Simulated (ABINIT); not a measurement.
# PbSe (Clausthalite): G0W0 with ABINIT, start to end, part 3 of 3

Aim: the G0W0 gap of PbSe (Clausthalite) on PBE with spin-orbit coupling, step by step.

ABINIT 10.8.3; PBE and many-body steps on it, plane waves. Known limits of the many-body steps: not at the basis limit; screening runs away on this mesh; bands may be inverted; screening head approximate; coarse k mesh.

So far. Step 4 (Empty states on the mesh, 4×4×4 mesh, 224 bands): On this mesh the gap is 0.172 eV. Step 5 (Screening, 4×4×4 mesh, 204 bands, screening to 119.7 eV): Local fields lower ε∞ by 5 %. The value itself is an artefact of the mesh, where one narrow direct gap carries too much weight.

**6. Self-energy, 4×4×4 mesh, 204 bands, screening to 119.7 eV**

The self-energy is evaluated for the states that the input lists, and the levels follow from it, in one-shot runs by the linearised quasiparticle equation.

This step: G0W0 on PBE with spin-orbit coupling, plane waves, norm-conserving pseudopotentials.

run.abi reads:

```
acell 3*1.0 Angstrom
rprim 
  -0.000000000000 3.060650000000 3.060650000000
  3.060650000000 0.000000000000 3.060650000000
  3.060650000000 3.060650000000 -0.000000000000
ntypat 2
znucl 82 34
natom 2
typat 1 2
xred 
  0.000000000000 0.000000000000 0.000000000000
  0.500000000000 0.500000000000 0.500000000000
pp_dirpath "pseudos"
pseudos "Pb.upf, Se.upf"
ecut 48
nspinor 2
ngkpt 4 4 4
nshiftk 1
shiftk 0 0 0
kptopt 1
chksymbreak 0
istwfk *1
occopt 1
irdwfk 1
optdriver 4
nband 204
gwcalctyp 0
ecutsigx 48
symsigma 0
nkptgw 2
kptgw 
  0.5000000000 0.0000000000 0.0000000000
  0.0000000000 0.0000000000 0.0000000000
bdgw 
  43 50
  43 52
ecuteps 4.4
irdscr 1
ppmodel 1
indata_prefix "in"
outdata_prefix "out"
tmpdata_prefix "tmp"
```

Run with:

```sh
$ OMP_NUM_THREADS=1 mpirun -n 8 abinit run.abi > log
```

Numbers of over 12 decimals in the logs are rounded to 6 here.

The log of the run:

```text
.Version 10.8.3 of ABINIT. v10.8.2 released Aug 2026.

 Symmetries : space group Fm -3 m (#225); Bravais cF (face-center cubic)
[... echo of the input left out ...]
== DATASET  1 ==================================================================
-   mpi_nproc: 8, omp_nthreads: 1 (-1 if OMP is not activated)

--- !DatasetInfo
iteration_state: {dtset: 1, }
dimensions: {natom: 2, nkpt: 8, mband: 204, nsppol: 1, nspinor: 2, nspden: 1, mpw: 6183, }
cutoff_energies: {ecut:  48.0, pawecutdg:  -1.0, }
electrons: {nelect:   4.60000000E+01, charge:   0.00000000E+00, occopt:   1.00000000E+00, tsmear:   1.00000000E-02, }

 SIGMA: Calculation of the GW corrections

 Based on a program developped by R.W. Godby, V. Olevano, G. Onida, and L. Reining.
 Incorporated in ABINIT by V. Olevano, G.-M. Rignanese, and M. Torrent.
.Using double precision arithmetic ; gwpc =  8

[... cell and pseudopotentials left out ...]
--------------------------------------------------------------------------------

 ==== K-mesh for the wavefunctions ====
 Number of points in the irreducible wedge :     8
[... list of points left out ...]
 Together with 48 symmetry operations and time-reversal symmetry
 yields    64 points in the full Brillouin Zone.

 ==== Q-mesh for screening function ====
 Number of points in the irreducible wedge :     8
[... list of points left out ...]
 Together with 48 symmetry operations and time-reversal symmetry
 yields    64 points in the full Brillouin Zone.

 vcoul_init : cutoff-mode = AUXILIARY_FUNCTION
 q-points for optical limit:   1
     1)      0.000010    0.000020    0.000030
 setmesh: FFT mesh size selected  =    54x   54x   54
          total number of points  =       157464

 Number of electrons calculated from density =   46.0000; Expected =   46.0000
 average of density, n =  0.118875
 r_s =    1.2617
 omega_plasma =   33.2584 [eV]

 === KS Band Gaps ===
  >>>> For spin  1
   Minimum direct gap =   0.1717 [eV], located at k-point      :   0.5000  0.0000  0.0000
   Fundamental gap    =   0.1717 [eV], Top of valence bands at :   0.5000  0.0000  0.0000
                                       Bottom of conduction at :   0.5000  0.0000  0.0000
 SIGMA fundamental parameters:
 PLASMON POLE MODEL  1
 number of plane-waves for SigmaX                 6183
 number of plane-waves for SigmaC and W            169
 number of plane-waves for wavefunctions          6183
 number of bands                                   204
 number of independent spin polarizations            1
 number of spinorial components                      2
 number of k-points in IBZ                           8
 number of q-points in IBZ                           8
 number of symmetry operations                      48
 number of k-points in BZ                           64
 number of q-points in BZ                           64
 number of frequencies for dSigma/dE                 9
 frequency step for dSigma/dE [eV]                0.25
 number of omega for Sigma on real axis              0
 max omega for Sigma on real axis  [eV]           0.00
 zcut for avoiding poles [eV]                     0.10

 EPSILON^-1 parameters (SCR file):
 dimension of the eps^-1 matrix on file            169
 dimension of the eps^-1 matrix used               169
 number of plane-waves for wavefunctions          6183
 number of bands                                   204
 number of q-points in IBZ                           8
 number of frequencies                               2
 number of real frequencies                          1
 number of imag frequencies                          1

 matrix elements of self-energy operator (all in [eV])

 Perturbative Calculation

--- !SelfEnergy_ee
iteration_state: {dtset: 1, }
kpoint     : [   0.500,    0.000,    0.000, ]
spin       : 1
KS_gap     :    0.172
QP_gap     :    0.208
Delta_QP_KS:    0.036
data: !SigmaeeData |
     Band     E0 <VxcDFT>   SigX SigC(E0)      Z dSigC/dE  Sig(E)    E-E0       E
       43   5.725 -13.805 -16.057   1.983   0.784  -0.276 -14.016  -0.211   5.514
       44   5.725 -13.805 -16.057   1.983   0.784  -0.276 -14.016  -0.211   5.514
       45   6.992 -11.067 -10.606  -0.474   0.809  -0.235 -11.077  -0.010   6.982
       46   6.992 -11.067 -10.606  -0.474   0.809  -0.235 -11.077  -0.010   6.982
       47   7.164 -14.484 -12.841  -1.611   0.795  -0.258 -14.458   0.026   7.190
       48   7.164 -14.484 -12.841  -1.611   0.795  -0.258 -14.458   0.026   7.190
       49   8.562 -10.671  -7.256  -3.510   0.810  -0.235 -10.748  -0.077   8.485
       50   8.562 -10.671  -7.256  -3.510   0.810  -0.235 -10.748  -0.077   8.485

--- !SelfEnergy_ee
iteration_state: {dtset: 1, }
kpoint     : [   0.000,    0.000,    0.000, ]
spin       : 1
KS_gap     :    4.834
QP_gap     :    5.431
Delta_QP_KS:    0.597
data: !SigmaeeData |
     Band     E0 <VxcDFT>   SigX SigC(E0)      Z dSigC/dE  Sig(E)    E-E0       E
       43   5.406 -13.418 -15.830   2.111   0.781  -0.280 -13.653  -0.235   5.171
       44   5.406 -13.418 -15.830   2.111   0.781  -0.280 -13.653  -0.235   5.171
[...]
48  10.240 -12.832  -8.321  -4.059   0.794  -0.259 -12.473   0.359  10.598
       49  12.605 -11.849  -6.924  -4.788   0.789  -0.267 -11.741   0.109  12.714
       50  12.605 -11.849  -6.924  -4.788   0.789  -0.267 -11.741   0.109  12.714
       51  12.605 -11.849  -6.938  -4.788   0.789  -0.267 -11.752   0.098  12.703
       52  12.605 -11.849  -6.938  -4.788   0.789  -0.267 -11.752   0.098  12.703

== END DATASET(S) ==============================================================
================================================================================

 -outvars: echo values of variables after computation  --------
           etotal      0.0000000000E+00
            nband         204
             nkpt           8
          spgroup         225
 [... the other variables as echoed above ...]

 Calculation completed.
```

Run time: 100 s. Hardware: 8 MPI ranks of AMD EPYC 9R45, shared host; peak memory 4.7 GiB.

This step gave:

* G0W0 gap on the points computed: 0.2080 eV
* starting gap on the mesh: 0.1717 eV
* k of the valence top: 0.5, 0, 0
* k of the conduction bottom: 0.5, 0, 0
* Z at the valence top: 0.809
* Z at the conduction bottom: 0.795
* least direct G0W0 gap on the computed points: 0.2080 eV

The gap on the mesh goes from 0.17 eV to 0.21 eV, a correction of +0.04 eV.

Limits: finite bands, cutoff and mesh; bands may be inverted; screening head approximate; coarse k mesh. v1 is the top filled band, c1 the lowest empty one. Levels before and after the correction, in eV, zero at the valence-band top of each column:

|  | conduction bottom | valence top |
| --- | --- | --- |
| Kohn-Sham | 0.17 | 0.00 |
| G0W0 | 0.21 | 0.00 |

|  | level | energy (eV) |
| --- | --- | --- |
| Kohn-Sham | (0.5 0 0) v4-v3 | -1.268 |
| Kohn-Sham | (0.5 0 0) v2-v1 | 0.000 |
| Kohn-Sham | (0.5 0 0) c1-c2 | 0.172 |
| Kohn-Sham | (0.5 0 0) c3-c4 | 1.570 |
| G0W0 | (0.5 0 0) v4-v3 | -1.468 |
| G0W0 | (0.5 0 0) v2-v1 | 0.000 |
| G0W0 | (0.5 0 0) c1-c2 | 0.208 |
| G0W0 | (0.5 0 0) c3-c4 | 1.503 |

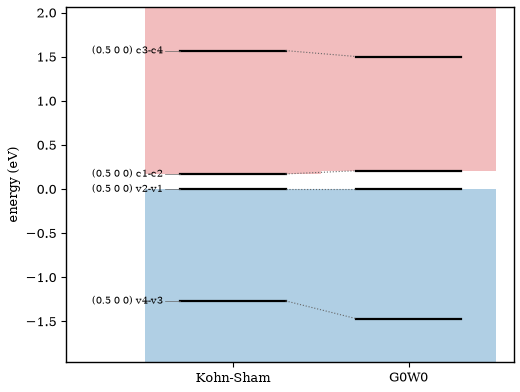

Levels before and after the correction. Shaded: valence and conduction bands.

**7. Where the time went**

Times are wall times on 8 MPI ranks of AMD EPYC 9R45, shared host, good to a factor of about two.

| step | time | share | memory (GiB) |
| --- | --- | --- | --- |
| ground state | 28 s | 7 % | 1.0 |
| bands along the symmetry lines | 52 s | 12 % | 1.0 |
| empty states on the mesh | 1.8 min | 25 % | 1.0 |
| screening | 2.3 min | 33 % | 7.6 |
| self-energy | 100 s | 23 % | 4.7 |

**8. Summary of results**

| Property | Result |
| --- | --- |
| PBE gap | 0.17 eV, direct |
| G0W0 gap on the mesh | 0.21 eV |
| GW settings | 4×4×4 mesh, 204 bands, screening to 119.7 eV, Godby-Needs plasmon pole |
| known limits | not at the basis limit; screening runs away on this mesh; bands may be inverted; screening head approximate; coarse k mesh |

What this shows: G0W0 moves the gap on the mesh from 0.17 eV to 0.21 eV (+0.04 eV), with Z of 0.81 and 0.80 at the edges. Local fields lower the RPA ε∞ on this mesh from 1442.39 to 1366.78. Only 2 of the mesh's irreducible points were corrected, so a valley elsewhere could overtake. Bands and cutoff are finite, so the gap is not at the basis limit. The miss can reach some tenths of an eV and take either sign; the mesh is an error of its own. In the G0W0 run levels were corrected at 2 k points alone, so a gap called «on the mesh» is the least over those, and an edge elsewhere would be missed. The 4×4×4 mesh is coarse for this cell, which bears on the long-range parts of exchange and screening. On this mesh the RPA ε∞ passes 90, more than nearly any semiconductor shows; a coarse mesh does this where one point with a narrow direct gap carries much weight. The screening is then too strong, and the G0W0 gap should not be taken as the material's. With spin-orbit coupling the starting bands may be inverted, and one-shot GW on such a start is unreliable at the edges. The long-wavelength limit of the screening leaves out the non-local commutator, which shifts ε∞.

[Paths, hosts, dates, memory and timing lines, banners, echoed tables and standing remarks are left out of the program output.]

[Logs are printed without paths, hosts, clocks, repeated set-up lines and the standing remarks that a program may print on its own settings, such as how far it seeks lower states.]

[Runs of the session that timed out or met a known fault of the program may be left out.]

[Hosts, paths, dates, database ids (printed as entryN), source tags and the programs' standing remarks are cut or masked in the printed files.]

[G0W0 gaps are taken among the corrected bands and points alone; a level outside them can change the order at an edge.]

[Where the unnamed code stands beside ABINIT at settings called matched, ABINIT's density can come from a denser mesh and the files from another edition; pairs whose starting gaps differed by over 0.03 eV were left out, so agreement reads better than it is.]
